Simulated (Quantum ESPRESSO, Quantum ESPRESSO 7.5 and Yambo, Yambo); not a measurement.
# A GW chain in Yambo: P2Ru (Pnnm)

Wanted: ground state, empty states, screening and self-energy for P2Ru (Pnnm).

Method: LDA and many-body steps on it, plane waves, in Quantum ESPRESSO 7.5 and Yambo 5.3.0.

## Step 1: The structure

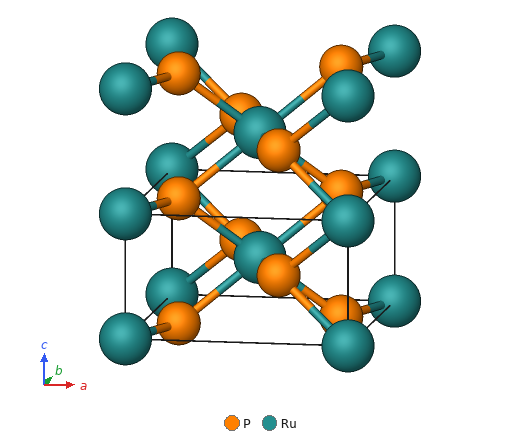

The cell as given, slightly off an axis (phosphorus orange, ruthenium teal). 1×1×2 cells are drawn. Some periodic images of atoms are drawn too.

The cell and positions come from the Crystallography Open Database and are kept as given unless a step says otherwise.

## Step 2: Ground state

This step: Quantum ESPRESSO 7.5; DFT, LDA, plane waves, norm-conserving pseudopotentials.

The ground-state density comes first.

Contents of pw.in:

```
&control
  calculation = 'scf'
  prefix = 'x'
  outdir = 'o'
  pseudo_dir = 'pseudo'
/
&system
  ibrav = 0
  nat = 6
  ntyp = 2
  ecutwfc = 80.0
  nbnd = 33
  force_symmorphic = .true.
/
&electrons
  conv_thr = 1e-10
  electron_maxstep = 80
  mixing_beta = 0.5
/
ATOMIC_SPECIES
  P 30.974 P.upf
  Ru 101.07 Ru.upf
CELL_PARAMETERS angstrom
  5.1169000000 0.0000000000 0.0000000000
  0.0000000000 5.8915000000 0.0000000000
  0.0000000000 0.0000000000 2.8709000000
ATOMIC_POSITIONS crystal
  P 0.1617000000 0.3727000000 0.0000000000
  P 0.8383000000 0.6273000000 0.0000000000
  P 0.6617000000 0.1273000000 0.5000000000
  P 0.3383000000 0.8727000000 0.5000000000
  Ru 0.0000000000 0.0000000000 0.0000000000
  Ru 0.5000000000 0.5000000000 0.5000000000
K_POINTS automatic
  4 4 8 0 0 0
```

Command:

```bash
> OMP_NUM_THREADS=1 mpirun -n 16 pw.x -nk 8 -in pw.in > pw.out
```

The program printed:

```text
Program PWSCF v.7.5 starts

     This program is part of the open-source Quantum ESPRESSO suite
     for quantum simulation of materials; please cite
         "P. Giannozzi et al., J. Phys.:Condens. Matter 21 395502 (2009);
         "P. Giannozzi et al., J. Phys.:Condens. Matter 29 465901 (2017);
         "P. Giannozzi et al., J. Chem. Phys. 152 154105 (2020);
     in publications or presentations arising from this work. More details at
     Message from routine setup:
     using ibrav=0 with symmetry is DISCOURAGED, use correct ibrav instead

     bravais-lattice index     =            0
     lattice parameter (alat)  =       9.6695  a.u.
     unit-cell volume          =     584.0466 (a.u.)^3
     number of atoms/cell      =            6
     number of atomic types    =            2
     number of electrons       =        52.00
     number of Kohn-Sham states=           33
     kinetic-energy cutoff     =      80.0000  Ry
     charge density cutoff     =     320.0000  Ry
     scf convergence threshold =      1.0E-10
     mixing beta               =       0.5000
     number of iterations used =            8  plain     mixing
     Exchange-correlation= SLA  PW   NOGX NOGC
                           (   1   4   0   0   0   0   0)

     celldm(1)=   9.669540  celldm(2)=   0.000000  celldm(3)=   0.000000
     celldm(4)=   0.000000  celldm(5)=   0.000000  celldm(6)=   0.000000

     crystal axes: (cart. coord. in units of alat)
               a(1) = (   1.000000   0.000000   0.000000 )
               a(2) = (   0.000000   1.151381   0.000000 )
               a(3) = (   0.000000   0.000000   0.561062 )

     reciprocal axes: (cart. coord. in units 2 pi/alat)
               b(1) = (  1.000000  0.000000  0.000000 )
               b(2) = (  0.000000  0.868522  0.000000 )
               b(3) = (  0.000000  0.000000  1.782333 )
     Pseudo is Norm-conserving + core correction, Zval =  5.0
     Generated using ONCVPSP code by D. R. Hamann
     Using radial grid of 1298 points,  6 beta functions with:
     Pseudo is Norm-conserving + core correction, Zval = 16.0
     Generated using ONCVPSP code by D. R. Hamann
     Using radial grid of 1548 points,  6 beta functions with:
     P                 5.00    30.97400     P ( 1.00)
     Ru               16.00   101.07000     Ru( 1.00)

      4 Sym. Ops., with inversion, found

   Cartesian axes

     site n.     atom                  positions (alat units)
         1        P      tau(   1) = (   0.1617000   0.4291196   0.0000000  )
         2        P      tau(   2) = (   0.8383000   0.7222611   0.0000000  )
         3        P      tau(   3) = (   0.6617000   0.1465708   0.2805312  )
         4        P      tau(   4) = (   0.3383000   1.0048100   0.2805312  )
         5        Ru     tau(   5) = (   0.0000000   0.0000000   0.0000000  )
         6        Ru     tau(   6) = (   0.5000000   0.5756904   0.2805312  )

     number of k points=    50
                       cart. coord. in units 2pi/alat
        k(    1) = (   0.0000000   0.0000000   0.0000000), wk =   0.0156250
        k(    2) = (   0.0000000   0.0000000   0.2227916), wk =   0.0312500
        k(    3) = (   0.0000000   0.0000000   0.4455833), wk =   0.0312500
        k(    4) = (   0.0000000   0.0000000   0.6683749), wk =   0.0312500
        k(    5) = (   0.0000000   0.0000000  -0.8911665), wk =   0.0156250
        k(    6) = (   0.0000000   0.2171306   0.0000000), wk =   0.0312500
        k(    7) = (   0.0000000   0.2171306   0.2227916), wk =   0.0625000
        k(    8) = (   0.0000000   0.2171306   0.4455833), wk =   0.0625000
        k(    9) = (   0.0000000   0.2171306   0.6683749), wk =   0.0625000
        k(   10) = (   0.0000000   0.2171306  -0.8911665), wk =   0.0312500
     [... 38 further rows ...]
        k(   49) = (  -0.2500000   0.2171306  -0.6683749), wk =   0.0625000
        k(   50) = (  -0.2500000   0.2171306   0.8911665), wk =   0.0312500

     Dense  grid:    56515 G-vectors     FFT dimensions: (  60,  64,  32)

     Initial potential from superposition of free atoms

     starting charge      51.9984, renormalised to      52.0000
     Starting wfcs are   36 randomized atomic wfcs

     per-process dynamical memory:    36.9 Mb

     Self-consistent Calculation

     iteration #  1     ecut=    80.00 Ry     beta= 0.50

     Threshold (ethr) on eigenvalues was too large:
     Diagonalizing with lowered threshold

     total energy              =    -460.32692356 Ry
     estimated scf accuracy    <       0.44555146 Ry

     iteration #  2     ecut=    80.00 Ry     beta= 0.50

     total energy              =    -460.35980010 Ry
     estimated scf accuracy    <       0.77126248 Ry

     iteration #  3     ecut=    80.00 Ry     beta= 0.50

     total energy              =    -460.47893685 Ry
     estimated scf accuracy    <       0.01733376 Ry

     iteration #  4     ecut=    80.00 Ry     beta= 0.50

     total energy              =    -460.48027870 Ry
     estimated scf accuracy    <       0.00130584 Ry

     iteration #  5     ecut=    80.00 Ry     beta= 0.50

     total energy              =    -460.48053477 Ry
     estimated scf accuracy    <       0.00057466 Ry

     iteration #  6     ecut=    80.00 Ry     beta= 0.50

     total energy              =    -460.48060756 Ry
     estimated scf accuracy    <       0.00004158 Ry

     iteration #  7     ecut=    80.00 Ry     beta= 0.50

     total energy              =    -460.48061496 Ry
     estimated scf accuracy    <       0.00000146 Ry

     iteration #  8     ecut=    80.00 Ry     beta= 0.50

     total energy              =    -460.48061545 Ry
     estimated scf accuracy    <       0.00000014 Ry

     iteration #  9     ecut=    80.00 Ry     beta= 0.50

     total energy              =    -460.48061548 Ry
     estimated scf accuracy    <       0.00000002 Ry

     iteration # 10     ecut=    80.00 Ry     beta= 0.50

     total energy              =    -460.48061548 Ry
     estimated scf accuracy    <          3.4E-09 Ry

     iteration # 11     ecut=    80.00 Ry     beta= 0.50

     End of self-consistent calculation

          k = 0.0000 0.0000 0.0000 (  7043 PWs)   bands (ev):

   -58.4754 -58.4749 -28.7050 -28.7010 -28.5452 -28.5440 -28.3884 -28.3814
    -0.3186   1.5747   3.9969   4.5781   7.0781   8.1812   8.7008   9.5714
     9.9667  10.7665  10.7691  11.3743  11.6156  11.6878  12.4933  12.8705
    13.1736  13.4396  15.2714  16.7822  17.1592  17.6675  18.4241  19.5481
    20.2919

          k = 0.0000 0.0000 0.2228 (  7071 PWs)   bands (ev):

   -58.4715 -58.4710 -28.6989 -28.6953 -28.5913 -28.5903 -28.3837 -28.3771
    -0.0633   1.7903   4.1380   4.6623   7.3430   8.5047   9.0193   9.4765
     9.7345  10.4327  10.6091  11.2998  11.9280  11.9971  12.4544  12.6256
    12.7246  13.1828  14.4752  15.6356  17.0935  17.6642  18.8168  19.2652
    19.2877

          k = 0.0000 0.0000 0.4456 (  7067 PWs)   bands (ev):

   -58.4619 -58.4615 -28.7015 -28.7007 -28.6843 -28.6815 -28.3721 -28.3671
     0.6733   2.3803   4.5048   4.8598   8.0363   8.7417   9.2149   9.5295
     9.5959   9.9924  10.2647  10.7676  11.3857  12.3035  12.3314  12.3950
    12.6466  12.8234  14.1657  14.5087  16.8203  16.8937  17.5020  18.9772
    19.4833

          k = 0.0000 0.0000 0.6684 (  7042 PWs)   bands (ev):

     [... further k-points ...]

     highest occupied, lowest unoccupied level (ev):    13.7051   14.1657

!    total energy              =    -460.48061548 Ry
     estimated scf accuracy    <          7.3E-11 Ry

     The total energy is the sum of the following terms:
     one-electron contribution =    -160.92228077 Ry
     hartree contribution      =     108.54241148 Ry
     xc contribution           =     -84.93922550 Ry
     ewald contribution        =    -323.16152068 Ry

     convergence has been achieved in  11 iterations

     XML data file, charge density, pseudopotentials, collected wavefunctions

=------------------------------------------------------------------------------=
   JOB DONE.
=------------------------------------------------------------------------------=
```

The job ended after 17 s (16 MPI ranks of Arm Neoverse V1, shared host; peak memory 1.2 GiB; 4.6 min of CPU time).

Numbers from this step:

| Item | Value |
| --- | --- |
| total energy | -6265.1579 eV |
| gap | 0.4606 eV |
| k of the valence top | 0, -0.5, -0.5 |
| k of the conduction bottom | 0, 0, 0.25 |
| least direct gap | 0.9486 eV |

The gap is indirect, with the least direct gap 0.49 eV higher.

## Step 3: Bands along the symmetry lines

The cheap functional maps the bands first; the places of the edges decide which points the dearer methods must see.

Contents of pw.in:

```
&control
  calculation = 'bands'
  prefix = 'x'
  outdir = 'o'
  pseudo_dir = 'pseudo'
/
&system
  ibrav = 0
  nat = 6
  ntyp = 2
  ecutwfc = 80.0
  nbnd = 32
  force_symmorphic = .true.
/
&electrons
  conv_thr = 1e-9
  electron_maxstep = 80
  diago_full_acc = .true.
  diago_thr_init = 5e-6
/
ATOMIC_SPECIES
  P 30.974 P.upf
  Ru 101.07 Ru.upf
CELL_PARAMETERS angstrom
  5.1169000000 0.0000000000 0.0000000000
  0.0000000000 5.8915000000 0.0000000000
  0.0000000000 0.0000000000 2.8709000000
ATOMIC_POSITIONS crystal
  P 0.1617000000 0.3727000000 0.0000000000
  P 0.8383000000 0.6273000000 0.0000000000
  P 0.6617000000 0.1273000000 0.5000000000
  P 0.3383000000 0.8727000000 0.5000000000
  Ru 0.0000000000 0.0000000000 0.0000000000
  Ru 0.5000000000 0.5000000000 0.5000000000
K_POINTS crystal
  100
  0.00000000 0.00000000 0.00000000 1
  0.06250000 0.00000000 0.00000000 1
  0.12500000 0.00000000 0.00000000 1
  0.18750000 0.00000000 0.00000000 1
  0.25000000 0.00000000 0.00000000 1
  0.31250000 0.00000000 0.00000000 1
  0.37500000 0.00000000 0.00000000 1
  0.43750000 0.00000000 0.00000000 1
  0.50000000 0.00000000 0.00000000 1
  0.50000000 0.06250000 0.00000000 1
  0.50000000 0.12500000 0.00000000 1
  0.50000000 0.18750000 0.00000000 1
  0.50000000 0.25000000 0.00000000 1
  0.50000000 0.31250000 0.00000000 1
  0.50000000 0.37500000 0.00000000 1
  0.50000000 0.43750000 0.00000000 1
  0.50000000 0.50000000 0.00000000 1
  0.43750000 0.50000000 0.00000000 1
  0.37500000 0.50000000 0.00000000 1
  0.31250000 0.50000000 0.00000000 1
  0.25000000 0.50000000 0.00000000 1
  0.18750000 0.50000000 0.00000000 1
  0.12500000 0.50000000 0.00000000 1
  0.06250000 0.50000000 0.00000000 1
  0.00000000 0.50000000 0.00000000 1
  0.00000000 0.43750000 0.00000000 1
  0.00000000 0.37500000 0.00000000 1
  0.00000000 0.31250000 0.00000000 1
  0.00000000 0.25000000 0.00000000 1
  0.00000000 0.18750000 0.00000000 1
  0.00000000 0.12500000 0.00000000 1
  0.00000000 0.06250000 0.00000000 1
  0.00000000 0.00000000 0.00000000 1
  0.00000000 0.00000000 0.06250000 1
  0.00000000 0.00000000 0.12500000 1
  0.00000000 0.00000000 0.18750000 1
  0.00000000 0.00000000 0.25000000 1
  0.00000000 0.00000000 0.31250000 1
  0.00000000 0.00000000 0.37500000 1
  0.00000000 0.00000000 0.43750000 1
  0.00000000 0.00000000 0.50000000 1
  0.06250000 0.00000000 0.50000000 1
  0.12500000 0.00000000 0.50000000 1
  0.18750000 0.00000000 0.50000000 1
  0.25000000 0.00000000 0.50000000 1
  0.31250000 0.00000000 0.50000000 1
  0.37500000 0.00000000 0.50000000 1
  0.43750000 0.00000000 0.50000000 1
  0.50000000 0.00000000 0.50000000 1
  0.50000000 0.06250000 0.50000000 1
  0.50000000 0.12500000 0.50000000 1
  0.50000000 0.18750000 0.50000000 1
  0.50000000 0.25000000 0.50000000 1
  0.50000000 0.31250000 0.50000000 1
  0.50000000 0.37500000 0.50000000 1
  0.50000000 0.43750000 0.50000000 1
  0.50000000 0.50000000 0.50000000 1
  0.43750000 0.50000000 0.50000000 1
  0.37500000 0.50000000 0.50000000 1
  0.31250000 0.50000000 0.50000000 1
  0.25000000 0.50000000 0.50000000 1
  0.18750000 0.50000000 0.50000000 1
  0.12500000 0.50000000 0.50000000 1
  0.06250000 0.50000000 0.50000000 1
  0.00000000 0.50000000 0.50000000 1
  0.00000000 0.43750000 0.50000000 1
  0.00000000 0.37500000 0.50000000 1
  0.00000000 0.31250000 0.50000000 1
  0.00000000 0.25000000 0.50000000 1
  0.00000000 0.18750000 0.50000000 1
  0.00000000 0.12500000 0.50000000 1
  0.00000000 0.06250000 0.50000000 1
  0.00000000 0.00000000 0.50000000 1
  0.50000000 0.00000000 0.00000000 1
  0.50000000 0.00000000 0.06250000 1
  0.50000000 0.00000000 0.12500000 1
  0.50000000 0.00000000 0.18750000 1
  0.50000000 0.00000000 0.25000000 1
  0.50000000 0.00000000 0.31250000 1
  0.50000000 0.00000000 0.37500000 1
  0.50000000 0.00000000 0.43750000 1
  0.50000000 0.00000000 0.50000000 1
  0.00000000 0.50000000 0.00000000 1
  0.00000000 0.50000000 0.06250000 1
  0.00000000 0.50000000 0.12500000 1
  0.00000000 0.50000000 0.18750000 1
  0.00000000 0.50000000 0.25000000 1
  0.00000000 0.50000000 0.31250000 1
  0.00000000 0.50000000 0.37500000 1
  0.00000000 0.50000000 0.43750000 1
  0.00000000 0.50000000 0.50000000 1
  0.50000000 0.50000000 0.00000000 1
  0.50000000 0.50000000 0.06250000 1
  0.50000000 0.50000000 0.12500000 1
  0.50000000 0.50000000 0.18750000 1
  0.50000000 0.50000000 0.25000000 1
  0.50000000 0.50000000 0.31250000 1
  0.50000000 0.50000000 0.37500000 1
  0.50000000 0.50000000 0.43750000 1
  0.50000000 0.50000000 0.50000000 1
```

Command:

```bash
> OMP_NUM_THREADS=1 mpirun -n 16 pw.x -nk 16 -in pw.in > pw.out
```

The program printed:

```text
[banner, memory and clock lines left out]
Program PWSCF v.7.5 starts

     Atomic positions and unit cell read from directory:
     o/x.save/

     Message from routine setup:
     using ibrav=0 with symmetry is DISCOURAGED, use correct ibrav instead

     G-vector sticks info

     bravais-lattice index     =            0
     lattice parameter (alat)  =       9.6695  a.u.
     unit-cell volume          =     584.0466 (a.u.)^3
     number of atoms/cell      =            6
     number of atomic types    =            2
     number of electrons       =        52.00
     number of Kohn-Sham states=           32
     kinetic-energy cutoff     =      80.0000  Ry
     charge density cutoff     =     320.0000  Ry
     Exchange-correlation= SLA  PW   NOGX NOGC
                           (   1   4   0   0   0   0   0)

     celldm(1)=   9.669540  celldm(2)=   0.000000  celldm(3)=   0.000000
     celldm(4)=   0.000000  celldm(5)=   0.000000  celldm(6)=   0.000000

     crystal axes: (cart. coord. in units of alat)
               a(1) = (   1.000000   0.000000   0.000000 )
               a(2) = (   0.000000   1.151381   0.000000 )
               a(3) = (   0.000000   0.000000   0.561062 )

     reciprocal axes: (cart. coord. in units 2 pi/alat)
               b(1) = (  1.000000  0.000000  0.000000 )
               b(2) = (  0.000000  0.868522  0.000000 )
               b(3) = (  0.000000  0.000000  1.782333 )
     Pseudo is Norm-conserving + core correction, Zval =  5.0
     Generated using ONCVPSP code by D. R. Hamann
     Using radial grid of 1298 points,  6 beta functions with:
     Pseudo is Norm-conserving + core correction, Zval = 16.0
     Generated using ONCVPSP code by D. R. Hamann
     Using radial grid of 1548 points,  6 beta functions with:
     P                 5.00    30.97400     P ( 1.00)
     Ru               16.00   101.07000     Ru( 1.00)

      4 Sym. Ops., with inversion, found

   Cartesian axes

     site n.     atom                  positions (alat units)
         1        P      tau(   1) = (   0.1617000   0.4291196   0.0000000  )
         2        P      tau(   2) = (   0.8383000   0.7222611   0.0000000  )
         3        P      tau(   3) = (   0.6617000   0.1465708   0.2805312  )
         4        P      tau(   4) = (   0.3383000   1.0048100   0.2805312  )
         5        Ru     tau(   5) = (   0.0000000   0.0000000   0.0000000  )
         6        Ru     tau(   6) = (   0.5000000   0.5756904   0.2805312  )

     number of k points=   100

     Number of k-points >= 100: set verbosity='high' to print them.

     Dense  grid:    56515 G-vectors     FFT dimensions: (  60,  64,  32)

     The potential is recalculated from file :
     o/x.save/charge-density

     Starting wfcs are   36 randomized atomic wfcs

     Band Structure Calculation

     End of band structure calculation

     Number of k-points >= 100: set verbosity='high' to print the bands.

     XML data file, pseudopotentials, collected wavefunctions
```

The job ended after 11 s (16 MPI ranks; peak memory 1.3 GiB).

This step gave:

```yaml
gap: 0.4606 eV
k_of_the_valence_top: 0, 0.5, 0.5
k_of_the_conduction_bottom: 0, 0, 0.25
least_direct_gap: 1.239 eV
```

The gap is 0.461 eV, as in the run before at this level.

The electronic bands at the labelled points (eV, zero at the top of the highest filled band):

| point | band 23 | band 24 | band 25 | band 26 | band 27 | band 28 | band 29 | band 30 |
| --- | --- | --- | --- | --- | --- | --- | --- | --- |
| Γ | -1.21 | -0.83 | -0.53 | -0.27 | 1.57 | 3.08 | 3.45 | 3.96 |
| X | -1.05 | -1.05 | -0.51 | -0.51 | 3.81 | 3.81 | 3.86 | 3.86 |
| S | -0.50 | -0.50 | -0.40 | -0.40 | 2.62 | 2.62 | 4.11 | 4.11 |
| Y | -0.62 | -0.62 | -0.62 | -0.62 | 2.77 | 2.77 | 3.07 | 3.07 |
| Γ | -1.21 | -0.83 | -0.53 | -0.27 | 1.57 | 3.08 | 3.45 | 3.96 |
| Z | -1.08 | -1.08 | -0.90 | -0.90 | 1.16 | 1.16 | 3.03 | 3.03 |
| U | -2.07 | -2.07 | -1.24 | -1.24 | 2.04 | 2.04 | 3.32 | 3.32 |
| R | -1.53 | -1.53 | -0.29 | -0.29 | 1.54 | 1.54 | 2.71 | 2.71 |
| T | -1.95 | -1.95 | 0.00 | 0.00 | 1.34 | 1.34 | 1.92 | 1.92 |
| Z | -1.08 | -1.08 | -0.90 | -0.90 | 1.16 | 1.16 | 3.03 | 3.03 |
| jump to X | -1.05 | -1.05 | -0.51 | -0.51 | 3.81 | 3.81 | 3.86 | 3.86 |
| U | -2.07 | -2.07 | -1.24 | -1.24 | 2.04 | 2.04 | 3.32 | 3.32 |
| jump to Y | -0.62 | -0.62 | -0.62 | -0.62 | 2.77 | 2.77 | 3.07 | 3.07 |
| T | -1.95 | -1.95 | 0.00 | 0.00 | 1.34 | 1.34 | 1.92 | 1.92 |
| jump to S | -0.50 | -0.50 | -0.40 | -0.40 | 2.62 | 2.62 | 4.11 | 4.11 |
| R | -1.53 | -1.53 | -0.29 | -0.29 | 1.54 | 1.54 | 2.71 | 2.71 |

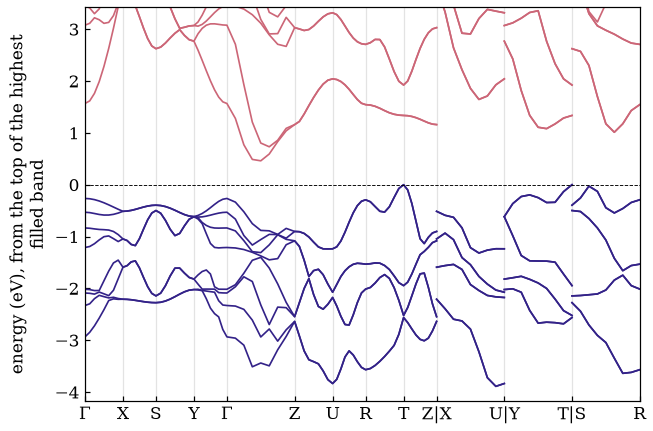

Electronic bands along the path; lines of filled and empty bands in two colours.

(Continued in part 2 of 3.)

[Paths, hosts, dates, memory and timing lines, banners, echoed tables and standing remarks are left out of the program output.]

[Logs are printed without paths, hosts, clocks, repeated set-up lines and the standing remarks that a program may print on its own settings, such as how far it seeks lower states.]

[Runs of the session that timed out or met a known fault of the program may be left out.]

[Hosts, paths, dates, database ids (printed as entryN), source tags and the programs' standing remarks are cut or masked in the printed files.]
